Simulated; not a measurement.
**Self-trapping of an added hole in NiSO4 (Cmcm)**

Question: is an added hole in NiSO4 (Cmcm) a free carrier or a small polaron? The trial puts it on one Ni atom. The model is a cell of 48 host atoms; several levels of theory are compared, with their cost.

Calculated with an electronic-structure code; plane-wave PAW DFT, PBEsol+U; relaxation of all atoms of a supercell at fixed charge in a uniform background; PAW set soft_1.

**1. Set-up**

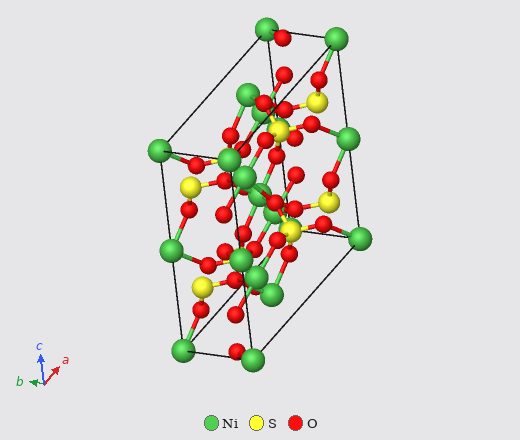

Start, viewed slightly off an axis; nickel green, sulfur yellow, oxygen red. Bonds to atoms that aren't drawn are left out. Some periodic images of atoms are drawn too.

The cell holds 48 atoms: 8 Ni, 8 S and 32 O. Its edges and angles: a = 10.093 Å, b = 8.158 Å, c = 9.408 Å, α = 69.7°, β = 49.3°, γ = 61.0°. It derives from NiSO4 (space group Cmcm). Nearest the centre at fractional (0.500, 0.500, 0.500): Ni4 at 0.00 Å, O45 at 1.90 Å, O40 at 1.90 Å, O21 at 2.00 Å, O20 at 2.00 Å, O26 at 2.00 Å, O31 at 2.00 Å, Ni6 at 3.16 Å. The cell carries charge +1.

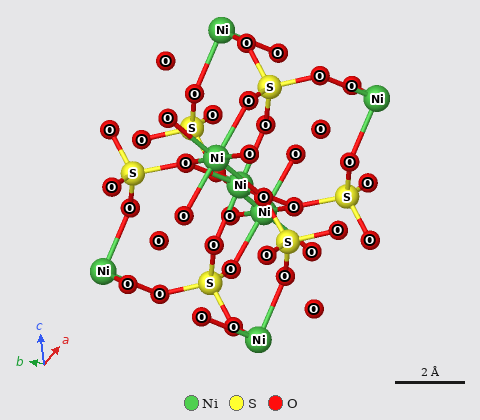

The atoms within 5 Å of the centre. Bonds to atoms that aren't drawn are left out.

Screening for the image-charge correction: ε∞ = (3.57, 3.52, 3.46), ε0 = (9.04, 6.09, 6.06), from a response run on this crystal (DFPT, PBEsol+U) at that run's own cell.

The cell's shortest repeat is 8.2 Å.

The centre named in tables marks the trial (one Ni atom), and distances without another origin count from it. The distances above are those of the displaced start. The host is magnetic; its moments were started antiferromagnetic in the unit cell, high spin, and no other order was tried. Moments below are changes from the cell without the carrier.

**2. Relaxation with the hole, PBEsol+U (7 eV)**

U stands in for exact exchange at the cost of a semilocal run. Since the answer hangs on its value, the start is relaxed again for each U. U acts on Ni d 7.0 eV, through orthogonalised atomic orbitals. A carrier doesn't trap itself from the perfect lattice, where equivalent sites compete, so the atoms around the trial site start displaced and the site's starting moment is changed by the carrier's spin. The total moment is locked to the host's, changed by one carrier.

Input file qp1_M1_trap.U7relax/input.yaml:

```yaml
crystal:
  lattice:
    - [0.0, 7.86845165, 6.32186744]
    - [5.15690987, 1.2e-07, 6.32186729]
    - [5.15690987, 7.86845153, 1.6e-07]
  atoms:
    - { symbol: Ni, position: [0.0, 0.0, 0.0], spin: 2.0 }
    - { symbol: Ni, position: [0.0, 0.0, 0.5], spin: 2.0 }
    - { symbol: Ni, position: [0.5, 0.5, 0.0], spin: 2.0 }
    - { symbol: Ni, position: [0.5, 0.5, 0.5], spin: 3.0 }
    - { symbol: Ni, position: [0.25, 0.25, 0.25], spin: -2.0 }
    - { symbol: Ni, position: [0.25, 0.25, 0.75], spin: -2.0 }
    - { symbol: Ni, position: [0.75, 0.75, 0.25], spin: -2.0 }
    - { symbol: Ni, position: [0.75, 0.75, 0.75], spin: -2.0 }
    - { symbol: S, position: [0.050324, 0.699676, 0.300324] }
    - { symbol: S, position: [0.050324, 0.699676, 0.800324] }
    - { symbol: S, position: [0.550324, 0.199676, 0.300324] }
    - { symbol: S, position: [0.550324, 0.199676, 0.800324] }
    - { symbol: S, position: [0.449676, 0.800324, 0.199676] }
    - { symbol: S, position: [0.449676, 0.800324, 0.699676] }
    - { symbol: S, position: [0.949676, 0.300324, 0.199676] }
    - { symbol: S, position: [0.949676, 0.300324, 0.699676] }
    - { symbol: O, position: [0.011115, 0.238885, 0.023962] }
    - { symbol: O, position: [0.011115, 0.238885, 0.523962] }
    - { symbol: O, position: [0.511115, 0.738885, 0.023962] }
    - { symbol: O, position: [0.510659, 0.727477, 0.522766] }
    - { symbol: O, position: [0.489341, 0.272523, 0.477234] }
    - { symbol: O, position: [0.488885, 0.261115, 0.976038] }
    - { symbol: O, position: [0.988885, 0.761115, 0.476038] }
    - { symbol: O, position: [0.988885, 0.761115, 0.976038] }
    - { symbol: O, position: [0.226038, 0.523962, 0.238885] }
    - { symbol: O, position: [0.239098, 0.522766, 0.727477] }
    - { symbol: O, position: [0.726038, 0.023962, 0.238885] }
    - { symbol: O, position: [0.726038, 0.023962, 0.738885] }
    - { symbol: O, position: [0.273962, 0.976038, 0.261115] }
    - { symbol: O, position: [0.273962, 0.976038, 0.761115] }
    - { symbol: O, position: [0.760902, 0.477234, 0.272523] }
    - { symbol: O, position: [0.773962, 0.476038, 0.761115] }
    - { symbol: O, position: [0.097219, 0.348071, 0.151929] }
    - { symbol: O, position: [0.097219, 0.348071, 0.651929] }
    - { symbol: O, position: [0.597219, 0.848071, 0.151929] }
    - { symbol: O, position: [0.597219, 0.848071, 0.651929] }
    - { symbol: O, position: [0.098071, 0.847219, 0.152781] }
    - { symbol: O, position: [0.098071, 0.847219, 0.652781] }
    - { symbol: O, position: [0.598071, 0.347219, 0.152781] }
    - { symbol: O, position: [0.593188, 0.354791, 0.645209] }
    - { symbol: O, position: [0.402781, 0.151929, 0.348071] }
    - { symbol: O, position: [0.402781, 0.151929, 0.848071] }
    - { symbol: O, position: [0.902781, 0.651929, 0.348071] }
    - { symbol: O, position: [0.902781, 0.651929, 0.848071] }
    - { symbol: O, position: [0.406812, 0.645209, 0.354791] }
    - { symbol: O, position: [0.401929, 0.652781, 0.847219] }
    - { symbol: O, position: [0.901929, 0.152781, 0.347219] }
    - { symbol: O, position: [0.901929, 0.152781, 0.847219] }
  host:
    repeats: [1, 1, 1]
    atoms:
      - { symbol: Ni, position: [0.0, 0.0, 0.0], spin: 2.0 }
      - { symbol: Ni, position: [0.0, 0.0, 0.5], spin: 2.0 }
      # ... 46 more atoms of the perfect host
total_charge: 1
basis:
  ecutwfc: 420
  xc_grid: 2
hamiltonian:
  xc: pbesol
  hubbard:
    sites: [{ species: Ni, l: d, u_eff: 7.0 }]
    projectors: ortho-atomic
  pseudopotentials: { kind: paw, paw: { folder: soft_1 }, xc_functional: pbe }
kpoints:
  mp_grid: { grid: [1, 1, 1] }
magnetization:
  spin_polarized: true
  initial_magnetization: 1
  spin_locking: { lock_magnetization: hard }
scf:
  occupations: { method: fixed }
  max_iter: 80
output:
  forces: true
  charged_corrections:
    epsilon: [3.57, 3.52, 3.46]
    static_epsilon: [9.04, 6.09, 6.06]
    defect_position: [0.5, 0.5, 0.5]
relax:
  f_tol: 0.025
  max_steps: 60
  random_displacement: { amplitude: 0.02, seed: 5013 }
checkpoint:
  write: "../qp1_M1_trap.U7relax.run"
  compress: false
  write_wavefunctions: true
  write_every: 100000
```

Launch:

```console
$ dft run input.yaml --threads 4 --pin off --max-ram 9420MiB --backend cpu --events-out ev --progress --plain --runs-dir out
```

Numbers of over 12 decimals in the logs are rounded to 6 here.

Output:

```text
[... repeated set-up lines and file paths are left out, and long positions are rounded to six places ...]
Engine: dft, aarch64-unknown-linux-gnu
Pseudopotentials: kind: paw
Pseudopotential: Ni, paw, valence charge 18, recommended cutoff 420 eV (normal), soft_1/Ni.paw
Pseudopotential: S, paw, valence charge 6, recommended cutoff 420 eV (normal), soft_1/S.paw
Pseudopotential: O, paw, valence charge 6, recommended cutoff 420 eV (normal), soft_1/O.paw
Functional definition: PBEsol
  exchange = pbesol_x
  correlation = pbesol_c
Crystal: 48 atoms, lattice volume = 513.043 Å³
Basis set: ecut = 420 eV, 10043 PW (Γ), exchange–correlation on 144×120×128 points (8 copies of the dense FFT grid, shifted against one another)
Bands: 240, of which v1, the nominal top of the filled ones, is band 192 counted from 1 (191 counted from 0)
Symmetry: 1 space group operations
k-points: 1
Non-local potential: Ni, projectors of the file, l = 0: 3, l = 1: 2, l = 2: 3, l = 3: 1
Non-local potential: S, projectors of the file, l = 0: 2, l = 1: 2, l = 2: 1
Non-local potential: O, projectors of the file, l = 0: 2, l = 1: 2, l = 2: 1
PAW form: soft (Blöchl's): semilocal exchange-correlation on the pseudo side does not see the compensation charge
PAW frozen core: Ni, regenerated for the run's functional, and the local potential with it (the file was generated under x = pbe(κ = 0.804, μ = 0.219515), c = pbe(β = 0.066725))
PAW frozen core: S, regenerated for the run's functional, and the local potential with it (the file was generated under x = pbe(κ = 0.804, μ = 0.219515), c = pbe(β = 0.066725))
PAW frozen core: O, regenerated for the run's functional, and the local potential with it (the file was generated under x = pbe(κ = 0.804, μ = 0.219515), c = pbe(β = 0.066725))
PAW one-centre angular grid: Ni, 590 points (default); XC on 64 Gauss nodes
PAW one-centre angular grid: S, 110 points (default); XC on 64 Gauss nodes
PAW one-centre angular grid: O, 110 points (default); XC on 64 Gauss nodes
Initial density: superposition of atomic densities (chi_scale 0.1, normalization cell, long waves kept (reshape's long-wave potential 0.14 eV rms))
Starting moments: Σ|m| = 17 μB on 8 of 48 sites
Initial wavefunctions: pseudopotential atomic-orbital guess
Functional: x = pbesol(κ = 0.804, μ = 0.123457), c = pbesol(β = 0.046)
SCF iter   1: F=—  HF=-71556.856753 eV  |F-HF|=—  |Δ(HF+E_count)|=         —  Δρ=2.38e-1 (↑2.27e-1 ↓2.38e-1)  dr2=7.36e2  dr2_m=7.36e1  M=1.000 μB ∫|m|=1.918 μB  β_m=0.30  ethr=3.10e-3  ⟨swp⟩=5.0  Hψ=1811  notcnv=0  defer=87
preconditioner: auto → Resta (q_TF=auto, 2.599 Å⁻¹)  ε∞=4.1  [insulator: Δε(μ)=0.023 eV  Ē_g=16.499 eV  n_scr=158 (ndim 8)  ℏωp=29.3 eV  f_vac=0.049  ε∞_Penn≈4.1]
spin=Collinear: Resta preconditioning applied to the charge; magnetization (m = ρ↑ − ρ↓) channel mixes plain (no charge-response kernel on spin).
SCF iter   2: F=—  HF=-71429.884865 eV  |F-HF|=—  |Δ(HF+E_count)|=    1.27e2  Δρ=7.05e-2 (↑6.28e-2 ↓7.05e-2)  dr2=5.43e1  dr2_m=2.39e0  M=1.000 μB ∫|m|=14.095 μB  β_m=0.29  ethr=3.10e-3  ⟨swp⟩=4.5  Hψ=1313  notcnv=0  defer=80
SCF iter   3: F=—  HF=-71424.289783 eV  |F-HF|=—  |Δ(HF+E_count)|=    5.60e0  Δρ=5.31e-2 (↑3.76e-2 ↓5.31e-2)  dr2=2.56e1  dr2_m=3.36e0  M=1.000 μB ∫|m|=13.507 μB  β_m=0.42  ethr=3.10e-3  ⟨swp⟩=2.5  Hψ=919  notcnv=0  defer=89
SCF iter   4: F=—  HF=-71428.128839 eV  |F-HF|=—  |Δ(HF+E_count)|=    3.84e0  Δρ=5.13e-2 (↑3.01e-2 ↓5.13e-2)  dr2=1.45e1  dr2_m=2.65e0  M=1.000 μB ∫|m|=15.269 μB  β_m=0.47  ethr=3.10e-3  ⟨swp⟩=3.0  Hψ=902  notcnv=0  defer=89
SCF iter   5: F=—  HF=-71433.969961 eV  |F-HF|=—  |Δ(HF+E_count)|=    5.84e0  Δρ=2.85e-2 (↑2.60e-2 ↓2.85e-2)  dr2=4.86e0  dr2_m=1.69e0  M=1.000 μB ∫|m|=16.085 μB  β_m=0.71  ethr=3.10e-3  ⟨swp⟩=3.5  Hψ=915  notcnv=0  defer=87
SCF iter   6: F=—  HF=-71436.691029 eV  |F-HF|=—  |Δ(HF+E_count)|=    2.72e0  Δρ=1.89e-2 (↑1.39e-2 ↓1.89e-2)  dr2=2.92e0  dr2_m=3.80e-1  M=1.000 μB ∫|m|=16.341 μB  β_m=0.66  ethr=1.27e-3  ⟨swp⟩=3.0  Hψ=660  notcnv=0  defer=93
SCF iter   7: F=—  HF=-71436.517237 eV  |F-HF|=—  |Δ(HF+E_count)|=   1.74e-1  Δρ=1.69e-2 (↑7.73e-3 ↓1.69e-2)  dr2=1.78e0  dr2_m=3.69e-1  M=1.000 μB ∫|m|=16.008 μB  β_m=0.65  ethr=7.62e-4  ⟨swp⟩=2.5  Hψ=909  notcnv=0  defer=82
SCF iter   8: F=—  HF=-71436.594300 eV  |F-HF|=—  |Δ(HF+E_count)|=   7.71e-2  Δρ=1.45e-2 (↑4.39e-3 ↓1.45e-2)  dr2=1.23e0  dr2_m=2.43e-1  M=1.000 μB ∫|m|=15.975 μB  β_m=0.82  ethr=4.64e-4  ⟨swp⟩=2.5  Hψ=594  notcnv=0  defer=86
SCF iter   9: F=—  HF=-71436.674056 eV  |F-HF|=—  |Δ(HF+E_count)|=   7.98e-2  Δρ=6.76e-3 (↑3.42e-3 ↓6.76e-3)  dr2=3.93e-1  dr2_m=2.97e-2  M=1.000 μB ∫|m|=16.053 μB  β_m=0.66  ethr=3.22e-4  ⟨swp⟩=3.0  Hψ=825  notcnv=0  defer=87
SCF iter  10: F=—  HF=-71436.615877 eV  |F-HF|=—  |Δ(HF+E_count)|=   5.82e-2  Δρ=3.60e-3 (↑7.98e-4 ↓3.60e-3)  dr2=6.78e-2  dr2_m=1.26e-2  M=1.000 μB ∫|m|=16.040 μB  β_m=0.79  ethr=1.03e-4  ⟨swp⟩=2.5  Hψ=671  notcnv=0  defer=91
SCF iter  11: F=—  HF=-71436.617639 eV  |F-HF|=—  |Δ(HF+E_count)|=   1.76e-3  Δρ=3.11e-3 (↑8.16e-4 ↓3.11e-3)  dr2=7.15e-2  dr2_m=8.61e-3  M=1.000 μB ∫|m|=16.021 μB  β_m=0.79  ethr=1.77e-5  ⟨swp⟩=2.5  Hψ=671  notcnv=0  defer=93
SCF iter  12: F=—  HF=-71436.614610 eV  |F-HF|=—  |Δ(HF+E_count)|=   3.03e-3  Δρ=1.27e-3 (↑4.98e-4 ↓1.27e-3)  dr2=9.64e-3  dr2_m=1.82e-3  M=1.000 μB ∫|m|=16.039 μB  β_m=0.73  ethr=1.77e-5  ⟨swp⟩=2.5  Hψ=780  notcnv=0  defer=92
SCF iter  13: F=—  HF=-71436.616783 eV  |F-HF|=—  |Δ(HF+E_count)|=   2.17e-3  Δρ=8.92e-4 (↑2.36e-4 ↓8.92e-4)  dr2=4.43e-3  dr2_m=8.63e-4  M=1.000 μB ∫|m|=16.035 μB  β_m=0.86  ethr=2.52e-6  ⟨swp⟩=2.0  Hψ=767  notcnv=0  defer=93
SCF iter  14: F=—  HF=-71436.619464 eV  |F-HF|=—  |Δ(HF+E_count)|=   2.68e-3  Δρ=6.22e-4 (↑3.29e-4 ↓6.22e-4)  dr2=3.02e-3  dr2_m=3.23e-4  M=1.000 μB ∫|m|=16.040 μB  β_m=0.76  ethr=1.16e-6  ⟨swp⟩=3.0  Hψ=844  notcnv=0  defer=93
SCF iter  15: F=—  HF=-71436.619537 eV  |F-HF|=—  |Δ(HF+E_count)|=   7.35e-5  Δρ=3.21e-4 (↑1.76e-4 ↓3.21e-4)  dr2=7.98e-4  dr2_m=8.60e-5  M=1.000 μB ∫|m|=16.039 μB  β_m=0.77  ethr=7.90e-7  ⟨swp⟩=2.0  Hψ=690  notcnv=0  defer=93
SCF iter  16: F=—  HF=-71436.619993 eV  |F-HF|=—  |Δ(HF+E_count)|=   4.56e-4  Δρ=2.09e-4 (↑1.25e-4 ↓2.09e-4)  dr2=3.61e-4  dr2_m=3.07e-5  M=1.000 μB ∫|m|=16.038 μB  β_m=0.76  ethr=2.08e-7  ⟨swp⟩=3.0  Hψ=839  notcnv=0  defer=93
SCF iter  17: F=—  HF=-71436.620314 eV  |F-HF|=—  |Δ(HF+E_count)|=   3.20e-4  Δρ=1.11e-4 (↑7.72e-5 ↓1.11e-4)  dr2=9.03e-5  dr2_m=8.75e-6  M=1.000 μB ∫|m|=16.037 μB  β_m=0.87  ethr=9.42e-8  ⟨swp⟩=2.5  Hψ=830  notcnv=0  defer=93
[...]
SCF iter   5: F=—  HF=-71438.075451 eV  |F-HF|=—  |Δ(HF+E_count)|=   1.08e-3  Δρ=2.01e-5 (↑1.76e-5 ↓2.01e-5)  dr2=3.15e-6  dr2_m=3.16e-7  M=1.000 μB ∫|m|=16.028 μB  β_m=0.87  ethr=1.62e-9  ⟨swp⟩=3.0  Hψ=893  notcnv=0  defer=79
SCF iter   6: F=—  HF=-71438.075457 eV  |F-HF|=—  |Δ(HF+E_count)|=   6.06e-6  Δρ=1.43e-5 (↑1.30e-5 ↓1.43e-5)  dr2=1.42e-6  dr2_m=1.62e-7  M=1.000 μB ∫|m|=16.028 μB  β_m=0.93  ethr=8.21e-10  ⟨swp⟩=3.0  Hψ=846  notcnv=0  defer=79
SCF iter   7: F=—  HF=-71438.075461 eV  |F-HF|=—  |Δ(HF+E_count)|=   3.34e-6  Δρ=1.10e-5 (↑9.43e-6 ↓1.10e-5)  dr2=9.05e-7  dr2_m=1.02e-7  M=1.000 μB ∫|m|=16.028 μB  β_m=0.97  ethr=3.70e-10  ⟨swp⟩=3.0  Hψ=913  notcnv=0  defer=79
SCF iter   8: F=—  HF=-71438.075466 eV  |F-HF|=—  |Δ(HF+E_count)|=   5.20e-6  Δρ=1.30e-5 (↑1.01e-5 ↓1.30e-5)  dr2=1.82e-6  dr2_m=7.23e-8  M=1.000 μB ∫|m|=16.028 μB  β_m=0.88  ethr=2.36e-10  ⟨swp⟩=3.5  Hψ=964  notcnv=0  defer=79
SCF iter   9: F=—  HF=-71438.075467 eV  |F-HF|=—  |Δ(HF+E_count)|=   1.10e-6  Δρ=6.52e-6 (↑4.76e-6 ↓6.52e-6)  dr2=3.67e-7  dr2_m=3.91e-8  M=1.000 μB ∫|m|=16.028 μB  β_m=0.94  ethr=2.36e-10  ⟨swp⟩=3.0  Hψ=891  notcnv=0  defer=79
SCF iter  10: F=—  HF=-71438.075468 eV  |F-HF|=—  |Δ(HF+E_count)|=   6.26e-7  Δρ=7.31e-6 (↑4.98e-6 ↓7.31e-6)  dr2=4.80e-7  dr2_m=3.52e-8  M=1.000 μB ∫|m|=16.028 μB  β_m=0.97  ethr=9.57e-11  ⟨swp⟩=3.0  Hψ=915  notcnv=0  defer=79
SCF iter  11: F=—  HF=-71438.075468 eV  |F-HF|=—  |Δ(HF+E_count)|=   5.02e-7  Δρ=5.04e-6 (↑3.54e-6 ↓5.04e-6)  dr2=2.14e-7  dr2_m=1.94e-8  M=1.000 μB ∫|m|=16.028 μB  β_m=0.98  ethr=9.57e-11  ⟨swp⟩=3.0  Hψ=780  notcnv=0  defer=79
SCF iter  12: F=—  HF=-71438.075469 eV  |F-HF|=—  |Δ(HF+E_count)|=   2.65e-7  Δρ=4.50e-6 (↑3.33e-6 ↓4.50e-6)  dr2=2.04e-7  dr2_m=1.11e-8  M=1.000 μB ∫|m|=16.028 μB  β_m=0.97  ethr=2.61e-11  ⟨swp⟩=5.0  Hψ=1611  notcnv=0
SCF iter  13: F=—  HF=-71438.075469 eV  |F-HF|=—  |Δ(HF+E_count)|=   1.69e-7  Δρ=3.30e-6 (↑2.58e-6 ↓3.30e-6)  dr2=1.09e-7  dr2_m=4.40e-9  M=1.000 μB ∫|m|=16.028 μB  β_m=0.80  ethr=5.33e-11  ⟨swp⟩=3.0  Hψ=773  notcnv=0  defer=79
SCF iter  14: F=-71438.075469 eV  HF=-71438.075469 eV  |F-HF|=1.31e-8  |Δ(HF+E_count)|=   5.06e-8  Δρ=1.37e-6 (↑9.49e-7 ↓1.37e-6)  dr2=1.85e-8  dr2_m=8.48e-10  M=1.000 μB ∫|m|=16.028 μB  ethr=2.61e-11  ⟨swp⟩=4.0  Hψ=1481  notcnv=0
SCF 5 converged in 14 iterations: F = -71438.075469 eV  dr2 = 1.85e-8
relax step   5: F+E_penalty+E_count = -71438.07546875 eV  Δ(F+E_penalty+E_count) = -1.345e-3 eV  max|allowed force component| = 2.200e-2 eV/Å  Δτ_max = 0.0056 Å  (14 SCF iters, accepted)
NSCF: frozen V_eff on 1 k-points
the band table was solved once a step of the walk had ended and its energy, with any forces and stress, was formed, with the checks that follow a solve (1654 applications of the Hamiltonian). They found nothing against the state; [...]
SCF converged after 14 iterations
Stability checked in part: among states of this total moment the steps that led to this state did not find it unstable. No probe was made; neither looks for a lower state of another moment (fixed_total_moment; see scf.lower_state_search)
Magnetization: 1.0000 μB (192.0000 up, 191.0000 down)
Absolute magnetization: 16.0175 μB (∫|ρ↑−ρ↓|, with the PAW one-centre terms)
Spin contamination: 7.8279 ħ² per cell (⟨S²⟩ above its minimum at these occupations)
Per-site moments (μB) at R_I (Å): [(1.743219, 0.831788), (1.743097, 0.831612), (1.743148, 0.831699), [... 45 left out ...]
Free energy (F): -71438.075469 eV
Harris-Foulkes:  -71438.075469 eV  (|F-HF|=1.31e-8)
Internal energy: -71438.075469 eV  (E = F + TS)
E sigma→0 (E₀):  -71438.075469 eV
Fermi energy:    6.107213 (↑ 6.107213, ↓ 5.887929) eV
--- Per-component energies (eV) ---
  E_band       = -4694.607818
  E_kinetic    = 8962.775786
  E_local      = -46977.242397  (includes V_loc(G=0)·N_el)
  E_nonlocal   = 1063.810989
  E_hartree    = 21682.189627
  E_xc         = -3828.245748
  E_vxc        = -4680.624233  (∫ρ·V_xc dr)
  E_hubbard    = 6.682810  (on-site DFT+U / exact-exchange correction)
  E_vhub       = -216.829035  (the Hubbard potential's part of the band-sum identity)
  E_paw        = -22735.141379  (= ΣΔE_a)
  E_vpaw       = -6210.912883  (= ΣTr[D̂ρ^β])
  E_aug_tail   = 0.031590  (compensation charges beyond the density's cutoff)
  E_ewald      = -29616.139870
  E_core_change = 3.203122  (= ΣΔE_core)
  E_smearing   = -0.000000  (= −TS)
  E_closure    = 0.000000  (closes the sum)
  E_deformation_potential = 14.394668  (in the stress; not in F)
  Σ components = -71438.075469   (vs F -71438.075469, Δ=0.00e0)
--- Forces (eV/Å), atoms counted from 1 ---
  atom   1  Ni     0.00109433    -0.00064917    -0.00258879
  atom   2  Ni     0.00313237     0.00104145     0.00030848
  [... 1 atom left out ...]
  atom   4  Ni     0.00396297     0.00037380    -0.00134086
  [... 1 atom left out ...]
  atom   6  Ni     0.00120171    -0.00341888    -0.00297942
  atom   7  Ni    -0.00215168     0.00248788     0.00791571
  [... 5 atoms left out ...]
  atom  13  S     -0.00403351     0.01281623     0.00436297
  [... 6 atoms left out ...]
  atom  20  O     -0.01231133    -0.01063755    -0.00486900
  atom  21  O      0.00440444     0.00708769    -0.00522193
  [... 4 atoms left out ...]
  atom  26  O     -0.00958936     0.00630868    -0.00351755
  [... 4 atoms left out ...]
  atom  31  O      0.00628049    -0.00640016     0.00460653
  [... 8 atoms left out ...]
  atom  40  O     -0.00891312     0.01549893     0.02179957
  [... 4 atoms left out ...]
  atom  45  O     -0.00139251    -0.00592458    -0.01980101
  [... 3 atoms left out ...]
  max |Σ_I F_I| component: 7.52e-6 eV/Å
--- Charged-cell corrections in eV (Makov–Payne, q = +1.000 e, ε = [9.040, 6.090, 6.060]) ---
  F (periodic)     = -71438.075469  (uncorrected; the corrections below are reported, never added to it)
  E_corr1          = +0.371510  (monopole, q²α_M/2ε̄L, of the cell on which ε is isotropic)
  F Makov-Payne    = -71437.703959  (F + E_corr1; no measured alignment; for a localised charge, not one spread in a band: unchecked)
  no potential alignment in this run, which stands beside a crystal: run the host's input off dft write-host-input, and read the two finished runs by dft place-levels (neither reads a slab, a wire or a sheet, whose cell leaves a vacuum)
--- Band table (eV) ---
  k-point 0 ↑: bands = ["-97.7180", "-97.7175", "-97.7175", "-97.7171", [... 232 left out ...] "16.6277", "16.6283", "16.7104", "16.7112"]
  k-point 0 ↓: bands = ["-97.7352", "-97.7340", "-97.7337", "-97.7327", [... 232 left out ...] "16.6672", "16.6677", "16.7194", "16.7239"]
Occupation matrices written to <dir>
--- The result so far, ahead of a search for a lower minimum behind the relaxation; the run's own can be another ---
--- Relaxed structure (5 steps of the walk, 5 accepted, 0 SCFs on fresh bases) ---
  F+E_penalty+E_count = -71438.07546875 eV   max|allowed force component| = 2.200e-2 eV/Å
  atoms:
    - { symbol: Ni, position: [-0.000102, 0.000210, 1.0233977918119775e-5] }
    - { symbol: Ni, position: [-6.984924229671278e-5, 0.000116, 0.500037] }
    [... 1 atom left out ...]
    - { symbol: Ni, position: [0.499933, 0.500146, 0.499940] }
    [... 1 atom left out ...]
    - { symbol: Ni, position: [0.250012, 0.250080, 0.750132] }
    - { symbol: Ni, position: [0.749760, 0.750200, 0.250088] }
    [... 5 atoms left out ...]
    - { symbol: S, position: [0.449175, 0.802043, 0.198106] }
    [... 6 atoms left out ...]
    - { symbol: O, position: [0.510546, 0.740264, 0.523522] }
    - { symbol: O, position: [0.489252, 0.260055, 0.476692] }
    [... 4 atoms left out ...]
    - { symbol: O, position: [0.225704, 0.523631, 0.740351] }
    [... 4 atoms left out ...]
    - { symbol: O, position: [0.774101, 0.476724, 0.259804] }
    [... 8 atoms left out ...]
    - { symbol: O, position: [0.597825, 0.346284, 0.654237] }
    [... 4 atoms left out ...]
    - { symbol: O, position: [0.401624, 0.654269, 0.346025] }
    [... 51 atoms left out ...]
```

Wall time 71 s (4 threads of Arm Neoverse V1, shared host); peak memory 1.1 GiB; 4.6 min of CPU time.

[end of part 1 of 2]

[Logs are printed without paths, hosts, clocks, repeated set-up lines and the standing remarks that a program may print on its own settings, such as how far it seeks lower states.]

[Hosts, paths, dates, database ids (printed as entryN), source tags and the programs' standing remarks are cut or masked in the printed files.]

[For some hosts the program warned that the k-mesh of the response run may be too coarse for force constants and the static dielectric constant; such warnings are not shown here.]
